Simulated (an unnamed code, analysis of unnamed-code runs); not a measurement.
# C_Si-V_C (Si site 1) axial in SiC (P6_3mc), charge +1

Wanted: the geometry of C_Si-V_C (Si site 1) axial at charge +1 in SiC (P6_3mc), and the states that it brings. We take a cell of 256 host atoms with 1 site emptied and 1 C put on a site of the host.

Calculated with the unnamed code; plane-wave PAW DFT, PBE; relaxation and single points of a defect supercell at fixed charge in a uniform background.

**1. The structure**

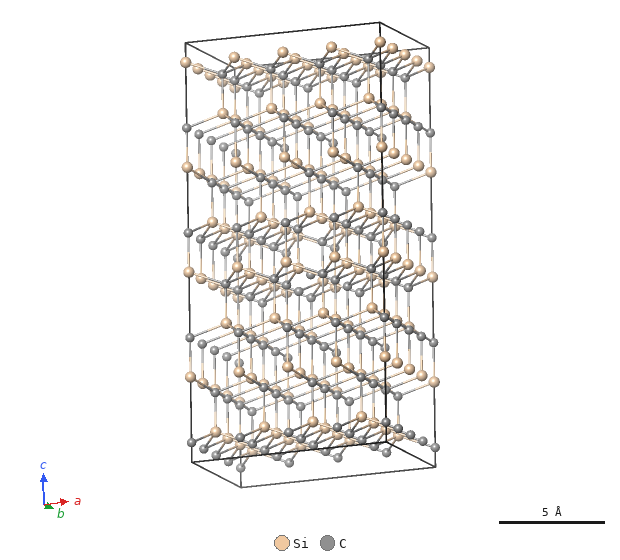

The cell as given, from a free direction (silicon light orange, carbon grey). Bonds to atoms that aren't drawn are left out. Some periodic images of atoms are drawn too.

The cell holds 255 atoms: 127 Si and 128 C. Its edges and angles: a = 12.377 Å, b = 12.377 Å, c = 20.258 Å, α = 90.0°, β = 90.0°, γ = 120.0°. It derives from SiC (space group P6_3mc). Nearest the centre at fractional (0.500, 0.500, 0.547): C164 at 0.95 Å, C104 at 2.38 Å, C168 at 2.38 Å, C88 at 2.38 Å, Si154 at 2.39 Å, Si170 at 2.39 Å, Si90 at 2.39 Å, Si100 at 3.24 Å. The cell carries charge +1.

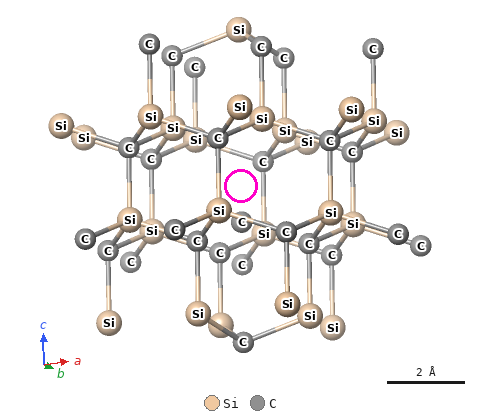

The atoms within 5 Å of the centre. A ring marks the centre wherever it is empty.

Screening for the image-charge correction: ε∞ = (7.02, 7.02, 7.32), ε0 = (10.34, 10.34, 11.03), computed on the host (DFPT, PBE).

The cell's shortest repeat is 12.4 Å.

The total moment is held at 1 μB.

**2. Relaxation, PBE**

Each atom starts 0.05 Å or so off its site in a random direction: a symmetric start keeps its symmetry, and would miss off-centre moves and Jahn–Teller distortions. Forces are taken at the zone centre alone. The cell holds 1 electron fewer than the neutral one, with a uniform background that keeps it neutral on the whole. The electron count is odd, so at least one spin is unpaired; this run locks the moment at 1 μB.

qp1_M1.relax_smeared/input.yaml

```yaml
crystal:
  lattice:
    - [3.09413765, 3.0e-08, 0.0]
    - [-1.54706885, 2.67960179, 0.0]
    - [0.0, 0.0, 10.12919871]
  atoms:
    - { symbol: Si, position: [0.0, 0.0, 0.49984858] }
    - { symbol: Si, position: [0.33333333, 0.66666667, 0.24990381] }
    - { symbol: Si, position: [0.66666667, 0.33333333, 0.74990381] }
    - { symbol: Si, position: [0.0, 0.0, 0.99984858] }
    - { symbol: C, position: [0.0, 0.0, 0.18730338] }
    - { symbol: C, position: [0.0, 0.0, 0.68730338] }
    - { symbol: C, position: [0.33333333, 0.66666667, 0.43794423] }
    - { symbol: C, position: [0.66666667, 0.33333333, 0.93794423] }
  supercell: [4, 4, 2]
  defects: [{ substitution: { at: 163, symbol: C } }, { vacancy: 172 }]
total_charge: 1
basis:
  ecutwfc: 420
  xc_grid: 2
hamiltonian:
  xc: pbe
kpoints:
  mp_grid: { grid: [1, 1, 1] }
magnetization:
  spin_polarized: true
  initial_magnetization: 1
  spin_locking: { lock_magnetization: hard }
scf:
  occupations: { method: fermi_dirac, width: 0.01 }
  max_iter: 60
output:
  forces: true
  charged_corrections:
    epsilon: [7.02, 7.02, 7.32]
    static_epsilon: [10.34, 10.34, 11.03]
    defect_position: [0.5, 0.5, 0.546788]
relax:
  f_tol: 0.01
  max_steps: 80
  random_displacement: { amplitude: 0.05, seed: 7158 }
checkpoint:
  write: "../qp1_M1.relax_smeared.run"
  compress: false
  write_wavefunctions: true
  write_every: 100000
```

The run is started by

```bash
> dft run input.yaml --threads 12 --pin off --max-ram 56524MiB --backend cuda --events-out ev --progress --plain --runs-dir out
```

Numbers of over 12 decimals in the logs are rounded to 6 here.

The log of the run:

```text
[... repeated set-up lines and file paths are left out, and long positions are rounded to six places ...]
Engine: dft, aarch64-unknown-linux-gnu
Pseudopotentials: kind: paw
Pseudopotential: Si, paw, valence charge 4, recommended cutoff 420 eV (normal), Si.paw
Pseudopotential: C, paw, valence charge 4, recommended cutoff 420 eV (normal), C.paw
Functional definition: PBE
  parameter kappa = 0.804
  parameter beta = 0.066725
  exchange = pbe_x(kappa = kappa, mu = beta*pi^2/3)
  correlation = pbe_c(beta = beta)
[...]
Crystal: 255 atoms, lattice volume = 2687.416 Å³
Basis set: ecut = 420 eV, 52633 PW (Γ), exchange–correlation on 180×180×288 points (8 copies of the dense FFT grid, shifted against one another)
Bands: 765, of which v1, the nominal top of the filled ones, is band 510 counted from 1 (509 counted from 0)
Symmetry: 1 space group operations
k-points: 1
Non-local potential: Si, projectors of the file, l = 0: 2, l = 1: 2, l = 2: 2
Non-local potential: C, projectors of the file, l = 0: 2, l = 1: 2, l = 2: 1
PAW form: soft (Blöchl's): semilocal exchange-correlation on the pseudo side does not see the compensation charge
PAW one-centre angular grid: Si, 110 points (default); XC on 64 Gauss nodes
PAW one-centre angular grid: C, 110 points (default); XC on 64 Gauss nodes
Initial density: superposition of atomic densities (chi_scale 0.1, normalization cell)
Starting moments: Σ|m| = 1 μB on 255 of 255 sites
Initial wavefunctions: pseudopotential atomic-orbital guess
[...]
Functional: x = pbe(κ = 0.804, μ = 0.219515), c = pbe(β = 0.066725)
SCF iter   1: F=—  HF=-113137.608899 eV  |F-HF|=—  |Δ(HF+E_count)|=         —  Δρ=7.57e-2 (↑7.56e-2 ↓7.57e-2)  dr2=7.67e2  dr2_m=1.60e-1  M=1.000 μB ∫|m|=1.018 μB  β_m=0.30  ethr=3.10e-3  ⟨swp⟩=5.0  Hψ=6298  notcnv=0  defer=452
preconditioner: auto → Resta (q_TF=auto, 2.321 Å⁻¹)  ε∞=4.2  [insulator: Δε(μ)=1.209 eV  Ē_g=12.691 eV  σ=0.010 eV  W_gap=1.00  n_scr=572 (ndim 8)  ℏωp=22.9 eV  f_vac=0.000  D(μ)=0.00/eV (n_scr^D=0)  ε∞_Penn≈4.2]
spin=Collinear: Resta preconditioning applied to the charge; magnetization (m = ρ↑ − ρ↓) channel mixes plain (no charge-response kernel on spin).
SCF iter   2: F=—  HF=-112973.105171 eV  |F-HF|=—  |Δ(HF+E_count)|=    1.65e2  Δρ=4.17e-2 (↑4.17e-2 ↓4.17e-2)  dr2=2.29e2  dr2_m=1.13e-1  M=1.000 μB ∫|m|=1.023 μB  β_m=0.47  ethr=3.10e-3  ⟨swp⟩=3.0  Hψ=2805  notcnv=0  defer=494
[...]
SCF iter  11: F=-112907.917118 eV  HF=-112907.917119 eV  |F-HF|=5.11e-8  |Δ(HF+E_count)|=   2.55e-7  Δρ=1.00e-6 (↑9.33e-7 ↓1.00e-6)  dr2=1.06e-7  dr2_m=5.33e-9  M=1.000 μB ∫|m|=1.131 μB  ethr=4.49e-11  ⟨swp⟩=3.0  Hψ=2559  notcnv=0
SCF 1 converged in 11 iterations: F = -112907.917118 eV  dr2 = 1.06e-7
  greatest PAW one-centre occupation: 0.682 electrons in one spin orbital (limit 2), on the C atom at site 163 (counted from 0), in its partial waves of l = 0
relax step   1: F+E_penalty+E_count = -112907.91711847 eV  Δ(F+E_penalty+E_count) = +0.000e0 eV  max|allowed force component| = 2.960e0 eV/Å  Δτ_max = 0.0000 Å  (11 SCF iters, dr2 threshold 2.50e-6 eV, accepted)
[...]
Starting moments: Σ|m| = 1 μB on 255 of 255 sites; this step starts from the density that it was given
[...]
iter 1 solved again at ethr=2.12e-4 eV; its pass at ethr=3.10e-3 eV (dr2=2.16e0 eV) is discarded
SCF iter   1: F=—  HF=-112914.737720 eV  |F-HF|=—  |Δ(HF+E_count)|=         —  Δρ=4.25e-3 (↑4.25e-3 ↓3.85e-3)  dr2=2.16e0  dr2_m=6.35e-2  M=1.000 μB ∫|m|=1.128 μB  β_m=0.30  ethr=2.12e-4  ⟨swp⟩=1.5  Hψ=7318  notcnv=0  defer=389
SCF iter   2: F=—  HF=-112914.406252 eV  |F-HF|=—  |Δ(HF+E_count)|=   3.31e-1  Δρ=2.82e-3 (↑2.82e-3 ↓2.64e-3)  dr2=8.58e-1  dr2_m=3.34e-2  M=1.000 μB ∫|m|=1.125 μB  β_m=0.56  ethr=2.12e-4  ⟨swp⟩=2.5  Hψ=1813  notcnv=0  defer=389
[...]
SCF 2 converged in 7 iterations: F = -112914.211287 eV  dr2 = 1.03e-6
[...]
SCF 3 converged in 6 iterations: F = -112917.076408 eV  dr2 = 1.09e-5
[...]
SCF 4 converged in 6 iterations: F = -112917.209702 eV  dr2 = 6.53e-7
[...]
SCF 5 converged in 5 iterations: F = -112917.217746 eV  dr2 = 1.24e-6
[...]
SCF 6 converged in 6 iterations: F = -112917.219463 eV  dr2 = 5.80e-9
[...]
SCF 7 converged in 2 iterations: F = -112917.219463 eV  dr2 = 2.89e-9
[...]
SCF converged after 2 iterations
[...]
- { symbol: C, position: [0.833407, 0.166924, 0.219132] }
    - { symbol: C, position: [0.916704, 0.083629, 0.469063] }
    - { symbol: Si, position: [0.750056, 0.000222, 0.750140] }
    - { symbol: Si, position: [0.833413, 0.166919, 0.625034] }
    - { symbol: Si, position: [0.916744, 0.083591, 0.875111] }
    - { symbol: Si, position: [0.750099, 0.000309, 1.000056] }
    - { symbol: C, position: [0.749943, -1.44850677817715e-6, 0.593587] }
    - { symbol: C, position: [0.750059, 0.000228, 0.843710] }
    - { symbol: C, position: [0.833409, 0.166923, 0.719006] }
    - { symbol: C, position: [0.916743, 0.083592, 0.969087] }
    - { symbol: Si, position: [0.750077, 0.250254, 0.249810] }
    - { symbol: Si, position: [0.833494, 0.416926, 0.124961] }
    - { symbol: Si, position: [0.916750, 0.333611, 0.374784] }
    - { symbol: Si, position: [0.750042, 0.250296, 0.499646] }
    - { symbol: C, position: [0.750086, 0.250249, 0.093799] }
    - { symbol: C, position: [0.750079, 0.250251, 0.343758] }
    - { symbol: C, position: [0.833515, 0.416947, 0.219124] }
    - { symbol: C, position: [0.916705, 0.333523, 0.469062] }
    - { symbol: Si, position: [0.750058, 0.250276, 0.750141] }
    - { symbol: Si, position: [0.832587, 0.416298, 0.625089] }
    - { symbol: Si, position: [0.916742, 0.333591, 0.875112] }
    - { symbol: Si, position: [0.750099, 0.250233, 1.000057] }
    - { symbol: C, position: [0.749950, 0.250384, 0.593588] }
    - { symbol: C, position: [0.750059, 0.250272, 0.843711] }
    - { symbol: C, position: [0.833202, 0.417071, 0.718983] }
    - { symbol: C, position: [0.916742, 0.333593, 0.969087] }
    - { symbol: Si, position: [0.749942, 0.500194, 0.249512] }
    - { symbol: Si, position: [0.833459, 0.666952, 0.124865] }
    - { symbol: Si, position: [0.916168, 0.583641, 0.374764] }
    - { symbol: Si, position: [0.743406, 0.498793, 0.499128] }
    - { symbol: C, position: [0.750268, 0.500294, 0.093660] }
    - { symbol: C, position: [0.749708, 0.500189, 0.343554] }
    - { symbol: C, position: [0.833424, 0.666933, 0.219000] }
    - { symbol: C, position: [0.913431, 0.583152, 0.469215] }
    - { symbol: Si, position: [0.751158, 0.500996, 0.750731] }
    - { symbol: Si, position: [0.833664, 0.667059, 0.625266] }
    - { symbol: Si, position: [0.917033, 0.583727, 0.875238] }
    - { symbol: Si, position: [0.750263, 0.500279, 1.000047] }
    - { symbol: C, position: [0.747005, 0.500906, 0.593499] }
    - { symbol: C, position: [0.750185, 0.500354, 0.844051] }
    - { symbol: C, position: [0.833445, 0.666945, 0.719184] }
    - { symbol: C, position: [0.916866, 0.583642, 0.969122] }
    - { symbol: Si, position: [0.749943, 0.750189, 0.249513] }
    - { symbol: Si, position: [0.833494, 0.917012, 0.124963] }
    - { symbol: Si, position: [0.916161, 0.832969, 0.374767] }
    - { symbol: Si, position: [0.743407, 0.745057, 0.499137] }
    - { symbol: C, position: [0.750267, 0.750417, 0.093661] }
    - { symbol: C, position: [0.749705, 0.749958, 0.343555] }
    - { symbol: C, position: [0.833516, 0.917009, 0.219125] }
    - { symbol: C, position: [0.913429, 0.830724, 0.469216] }
    - { symbol: Si, position: [0.751146, 0.750602, 0.750725] }
    - { symbol: Si, position: [0.832559, 0.916698, 0.625088] }
    - { symbol: Si, position: [0.917027, 0.833743, 0.875237] }
    - { symbol: Si, position: [0.750259, 0.750425, 1.000046] }
    - { symbol: C, position: [0.746983, 0.746519, 0.593503] }
    - { symbol: C, position: [0.750184, 0.750271, 0.844049] }
    - { symbol: C, position: [0.833201, 0.916571, 0.718983] }
    - { symbol: C, position: [0.916865, 0.833664, 0.969121] }
```

It took 15 s on 1 × NVIDIA GB200 with 12 threads of Arm Neoverse V2, shared host; peak memory 3.6 GiB; 46 s of CPU time.

Step by step:

```
step  energy less that of the first step (eV)  largest force component (eV/Å)
   1                                   0.0000                          2.9597
   3                                  -9.1593                          1.6020
   5                                  -9.3006                          0.0526
   7                                  -9.3023                          0.0073
```

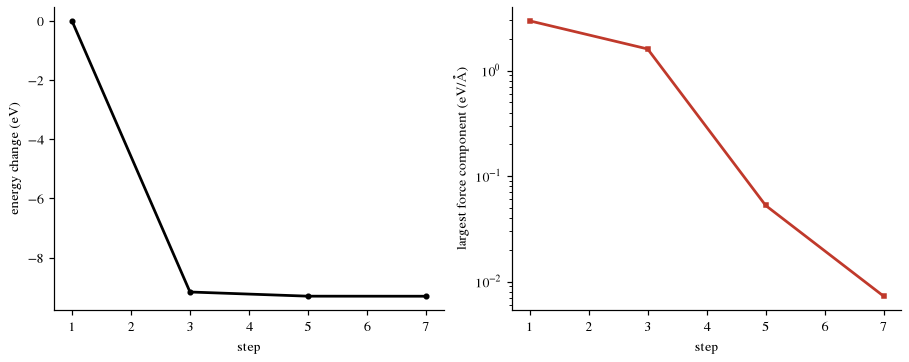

Energy and largest force along the relaxation.

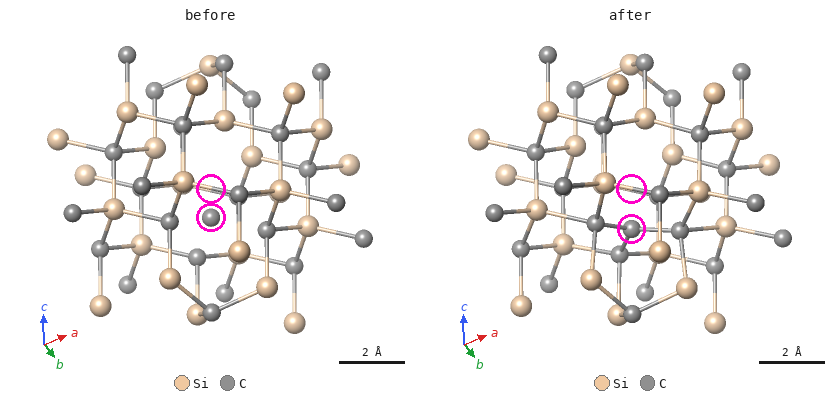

Before and after: the atoms that start within 5 Å of the centre. C164, which moves most, is ringed if it is among them. A ring with no atom in it marks the empty centre.

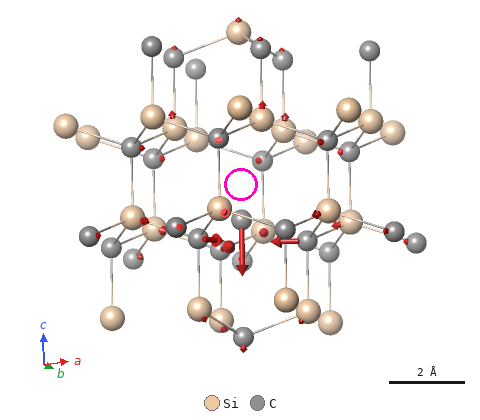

Displacements in the relaxation from the typed sites near the centre, exaggerated, the mean shift taken out; the longest in the cell stands for 0.38 Å. A ring marks the centre wherever it is empty.

The atoms that moved most (Å, from the sites as typed, ahead of the random displacement, the mean shift of all atoms taken out):

```
 atom      dx      dy      dz  length
 C164   0.000   0.000  -0.382   0.382
 C168  -0.201  -0.116   0.003   0.233
 C104   0.201  -0.116   0.003   0.233
  C88   0.000   0.233   0.003   0.233
 Si84   0.023   0.072  -0.016   0.077
Si179   0.050  -0.056  -0.016   0.077
Si227  -0.073  -0.016  -0.016   0.077
Si148  -0.023   0.071  -0.016   0.077
```

The largest force component ends at 0.0073 eV/Å, within the tolerance of 0.01 eV/Å. The energy fell by 9.30 eV, counted from the randomly displaced start.

Neighbours of the ideal centre at the end:

```
 atom  distance (Å)
 C164         1.331
  C88         2.210
 C168         2.212
 C104         2.213
 Si90         2.438
Si154         2.439
Si170         2.441
Si148         3.169
 Si84         3.169
Si227         3.171
Si100         3.172
Si243         3.173
Si179         3.174
 C157         3.193
  C93         3.193
 C236         3.195
```

Among the atoms that came to bonding distance: C88–C164 1.57 Å (from 1.89); C104–C164 1.57 Å (from 1.89); C168–C164 1.57 Å (from 1.89).

**3. Levels and charges at this geometry**

Defect states can disperse in a cell of this size, so the energy is taken again at a 2×2×2 shifted mesh, on the relaxed structure. This run also reports how far each state near the gap is spread, and the spin density at the nuclei.

The sampling is now a 2×2×2 shifted mesh.

qp1_M1.point/input.yaml

```yaml
crystal:
  checkpoint: "../qp1_M1.relax_smeared.run"
  host: checkpoint
total_charge: 1
basis:
  ecutwfc: 420
  xc_grid: 2
hamiltonian:
  xc: pbe
kpoints:
  mp_grid: { grid: [2, 2, 2], shift: [0.5, 0.5, 0.5] }
magnetization:
  spin_polarized: true
  initial_magnetization: 1
  spin_locking: { lock_magnetization: hard }
scf:
  occupations: { method: fermi_dirac, width: 0.01 }
  max_iter: 60
output:
  forces: true
  eigenvalues: true
  charged_corrections:
    epsilon: [7.02, 7.02, 7.32]
    static_epsilon: [10.34, 10.34, 11.03]
    defect_position: [0.5, 0.5, 0.546788]
  eigenstates: { localisation: true }
  populations: true
  efg: {}
checkpoint:
  read: "../qp1_M1.relax_smeared.run"
  write: "../qp1_M1.point.run"
  compress: false
  write_wavefunctions: false
  write_every: 100000
```

The log of the run:

```text
Warning: at least one further symmetry operation maps every atom of the structure, as the run holds it, onto an atom to within 2.80e-5 (fractional), and is not used: no operation is sought that the at [...]
crystal.checkpoint: the structure is that of <dir>, a `relax` run, at its step 7: its result, under pbe at a charge of 1 e; 255 atoms read, 0 with a starting moment; crystal.structure_sha256 for this  [...]
[...]
Crystal: 255 atoms, lattice volume = 2687.416 Å³
Basis set: ecut = 420 eV, 52633 PW (Γ), exchange–correlation on 180×180×288 points (8 copies of the dense FFT grid, shifted against one another)
[...]
SCF iter   1: F=—  HF=-112924.934820 eV  |F-HF|=—  |Δ(HF+E_count)|=         —  Δρ=1.22e-3 (↑1.22e-3 ↓1.22e-3)  dr2=1.61e-1  dr2_m=6.77e-5  M=1.000 μB ∫|m|=1.146 μB  β_m=0.30  ethr=1.47e-5  ⟨swp⟩=14.0  [...]
[...]
SCF iter   2: F=—  HF=-112924.907455 eV  |F-HF|=—  |Δ(HF+E_count)|=   2.74e-2  Δρ=7.53e-4 (↑7.53e-4 ↓7.52e-4)  dr2=5.52e-2  dr2_m=4.09e-5  M=1.000 μB ∫|m|=1.146 μB  β_m=0.50  ethr=1.47e-5  ⟨swp⟩=1.0   [...]
[...]
SCF 1 converged in 7 iterations: F = -112924.895190 eV  dr2 = 7.96e-8
[...]
SCF converged after 7 iterations
[...]
spilling = 0.009629 (of n_electrons = 1019.000000)
[...]
```

It took 47 s on 1 × NVIDIA GB200 with 12 threads; peak memory 9.9 GiB; 7.8 min of CPU time.

Under PBE at a 2×2×2 shifted mesh the largest force component on this structure is 0.17 eV/Å, so it isn't at rest in these settings.

From eigenstates.tsv, first k-point; energies on the run's zero. The participation number counts the atoms that a state is spread over, of 255; bands count from 0.

```
spin  band  energy (eV)  occupation  participation  largest share on  share
down   503        8.904        1.00          126.7              C117   0.02
down   504        8.921        1.00          143.4              C149   0.02
down   505        8.946        1.00          165.2              C144   0.01
down   506        8.966        1.00          163.7               C48   0.01
down   507        9.070        1.00          174.8               C55   0.01
down   508        9.131        1.00          128.0                C5   0.01
down   509       11.076        0.00           10.5             Si170   0.20
down   510       11.244        0.00           10.8             Si154   0.24
down   511       11.530        0.00            7.3              C164   0.35
down   512       12.069        0.00          208.0             Si107   0.01
down   513       12.110        0.00          222.6              Si10   0.01
  up   504        8.916        1.00          138.7              C149   0.02
  up   505        8.944        1.00          164.6              C144   0.01
  up   506        8.965        1.00          163.2               C48   0.01
  up   507        9.064        1.00          170.7               C55   0.01
  up   508        9.130        1.00          127.7                C5   0.01
  up   509       10.611        1.00            6.2              C164   0.38
  up   510       11.058        0.00           10.5              Si90   0.20
  up   511       11.224        0.00           10.7             Si154   0.24
  up   512       12.061        0.00          211.7             Si105   0.01
  up   513       12.107        0.00          223.8              Si10   0.01
  up   514       12.177        0.00          174.2             Si148   0.01
```

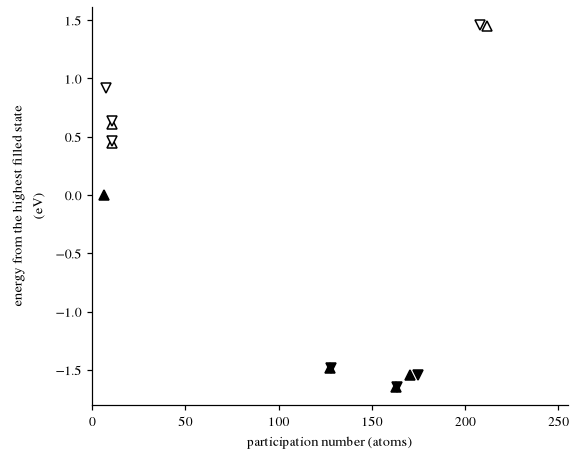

States next to the filling edge at the first k-point: energy against spread. Filled marks are occupied, open marks empty; triangles up and down are the spins.

Under PBE at the first k-point of a 2×2×2 shifted mesh, the highest filled state is spin up, spread over 6 of 255 atoms, and the lowest empty one, 0.45 eV above it, is spin up, spread over 10 of 255 atoms.

The largest moments in the atoms' spheres: C164 0.28, Si99 0.01, Si163 0.01, Si83 0.01, C95 0.01, C174 0.01 μB.

Contact couplings A = (2/3) μ0 ge μB gN μN ρs / (2S h), for each element's most abundant magnetic isotope:

```
 atom  isotope  distance from the centre (Å)  contact spin density (e/Å³)  A (MHz)
 C164      13C                          1.33                        0.689    114.8
Si163     29Si                          3.93                        0.510    -67.2
 Si83     29Si                          3.93                        0.510    -67.1
 Si99     29Si                          3.93                        0.509    -67.0
Si243     29Si                          3.17                       0.0944    -12.4
 Si84     29Si                          3.17                       0.0943    -12.4
Si179     29Si                          3.17                       0.0926    -12.2
Si100     29Si                          3.17                       0.0925    -12.2
Si227     29Si                          3.17                       0.0924    -12.2
Si148     29Si                          3.17                       0.0923    -12.2
```

From the caveats of place-levels on the PBE run of this state at a 2×2×2 shifted mesh, each cut to its opening words:

- charge +1 (1 μB): it parts from the run at its places by a charge that spreads by about 2 Å along one vector (1.9 Å or more is wide), by its potential at epsilon [7.02, 7.02, [...]

**4. Results**

| Quantity | Value |
| --- | --- |
| charge | +1 |
| total moment | 1.00 μB, locked in the input |
| energy gained in the first finished relaxation of this state as set up | 9.30 eV, from the randomly displaced start |
| largest displacement from the ideal sites | 0.38 Å |
| atoms nearest to the centre | C 1.33, C 2.21, C 2.21, C 2.21, Si 2.44, Si 2.44, Si 2.44 Å |
| correction by place-levels, image charge and alignment (PBE) | 0.03 eV |
| highest filled state at the first k-point | spin up, spread over 6 of 255 atoms |
| lowest empty state at the first k-point | 0.45 eV above it, spin up, spread over 10 of 255 atoms |

**Reading.** At charge +1 the cell relaxes by 9.30 eV from its start (a figure that depends in part on that start) in its first finished relaxation; after the last one (PBE) atoms stand up to 0.38 Å from the ideal sites; at the first k-point the highest filled state is spread over 6 of 255 atoms and the lowest empty one lies 0.45 eV above it. place-levels (PBE) holds charge +1 at 1 μB, and puts (+1/0) at 1.63 eV above the valence top, with a gap of 2.23 eV. The energy fell by 9.302 eV from the randomly displaced start; against the sites as typed, C164 ends farthest off, by 0.38 Å, once the mean shift is taken out. Against a neutral run at the same places, place-levels reads the difference in charge as wide (1.98 Å where it is widest against the cell, wide from 1.86 Å); the carrier so read can be that of either run. Limits: PBE makes the gap too small and tends to spread out bound carriers; force components of up to 0.17 eV/Å remain in a run at the final settings.

[Logs are printed without paths, hosts, clocks, repeated set-up lines and the standing remarks that a program may print on its own settings, such as how far it seeks lower states.]

[Hosts, paths, dates, database ids (printed as entryN), source tags and the programs' standing remarks are cut or masked in the printed files.]

[A defect's name tells the site on which it was built; relaxed atoms can leave that site.]

[For some hosts the program warned that the k-mesh of the response run may be too coarse for force constants and the static dielectric constant; such warnings are not shown here.]
